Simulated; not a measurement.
# Charge states of B_Ca in CaF₂

B on a Ca site (B_Ca) in CaF₂ (Fm3̄m), in a supercell of 81 atoms. The total energies were computed with PBEsol. Formation energies are given with chemical potentials of the pure elements. For Ca that is the Ca-rich limit. Other conditions shift all charge states alike, by an amount that depends on the compounds of B too. The solid line is the lowest formation energy, dotted lines continue each charge state, and the slope is the charge.

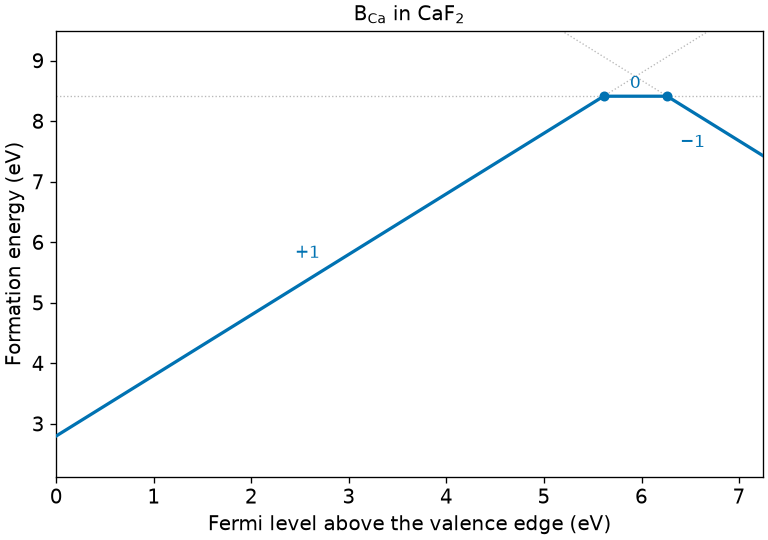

As the Fermi level rises through the gap, the lowest state goes +1 → 0 → −1. The transition levels are ε(+1/0) = 5.61 eV and ε(0/−1) = 6.26 eV, counted from the valence edge.

Charge states from +1 to −1 were run. Charged states carry corrections for the periodic images and the potential's zero, of up to 0.83 eV. PBEsol gives a gap of 7.25 eV, probably less than the measured one, and it can misplace deep levels by an eV or more. The chemical potential of B is that of the pure element; where a compound with the host's elements holds it more firmly, the true limit is lower, which raises all these energies alike and leaves the levels alone.

Measured cost of this study's runs, whether or not they are used above, all on 4 threads of Arm Neoverse V1, shared host:

| run | level | formula | atoms | charge | k-mesh | cutoff | runs | wall time |
| --- | --- | --- | --- | --- | --- | --- | --- | --- |
| relaxation of atoms | PBEsol | Ca26BF54 | 81 | -1 | 1×1×1 | 420 eV | 1 | 4.9 min |
| relaxation of atoms | PBEsol, spin-polarised | Ca26BF54 | 81 | 0 | 1×1×1 | 420 eV | 1 | 12 min |
| relaxation of atoms | PBEsol | Ca26BF54 | 81 | +1 | 1×1×1 | 420 eV | 1 | 5.5 min |
| relaxation of atoms | PBEsol | CaF2 | 3 in the unit cell | 0 | 1×1×1 | 420 eV | 1 | 32 s |
| SCF and bands | PBEsol | CaF2 | 3 | 0 | 9×9×9 | 420 eV | 2 | 1.1 s each |
| SCF, from a saved state | PBEsol | Ca26BF54 | 81 | -1 | 2×2×2 | 420 eV | 1 | 3.2 min |
| SCF, from a saved state | PBEsol, spin-polarised | Ca26BF54 | 81 | 0 | 2×2×2 | 420 eV | 2 | 8 to 10 min each |
| SCF and fields at the nuclei, from a saved state | PBEsol, spin-polarised | Ca26BF54 | 81 | 0 | 2×2×2 | 420 eV | 1 | 5.8 min |
| SCF, from a saved state | PBEsol | Ca26BF54 | 81 | +1 | 2×2×2 | 420 eV | 1 | 2.9 min |
| SCF | PBEsol | CaF2 | 81 | 0 | 2×2×2 | 420 eV | 1 | 56 s |
| place-levels (post-processing) | PBEsol | Ca26BF54 | 81 | 0 | – | – | 1 | 0.5 s |

Each time is that of one step. Some steps read the files of earlier runs, which need not all be listed here.
